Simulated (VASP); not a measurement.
# The crystal structure of EuCd₂P₂

EuCd₂P₂ in the trigonal space group P3̄m1; a = 4.240 Å and c = 6.831 Å. Cell and atoms were relaxed with LDA in VASP.

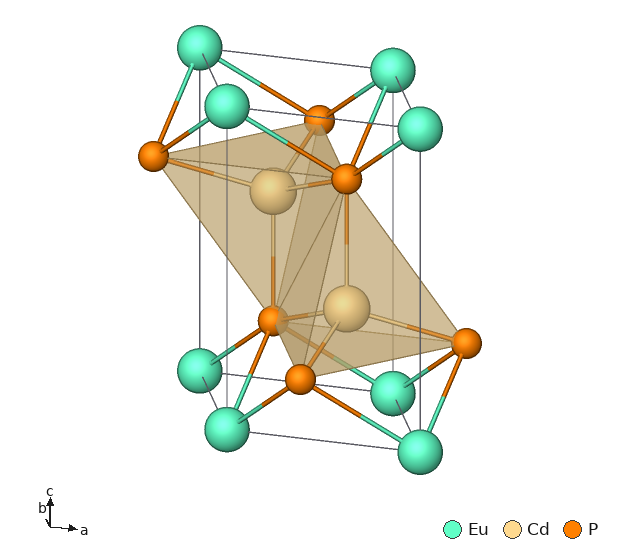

The Cd atoms sit inside the shaded polyhedra. Thin lines mark the conventional cell. Atoms beyond the cell are drawn where they complete the neighbours of those inside.

Around each Eu lie six P, at the corners of an octahedron, 2.94 Å away. Each Cd has four P neighbours, three at 2.58 Å and one at 2.74 Å, at the corners of a distorted tetrahedron. The EuP₆ octahedra share edges with one another. The CdP₄ tetrahedra share edges and corners with one another. Each P is bound to four Cd and three Eu. Taken together, the bonds run through the whole crystal in three dimensions.

With 1 formula unit in a cell of 106.4 Å³ the density is 6.85 g/cm³.

Run time: 14 min on 8 MPI ranks of Intel Xeon 6975P-C (Granite Rapids), shared host (VASP, cell relaxation, LDA, spin-polarised, EuCd2P2, 5 atoms, k-mesh 9×9×6, cutoff 450 eV).
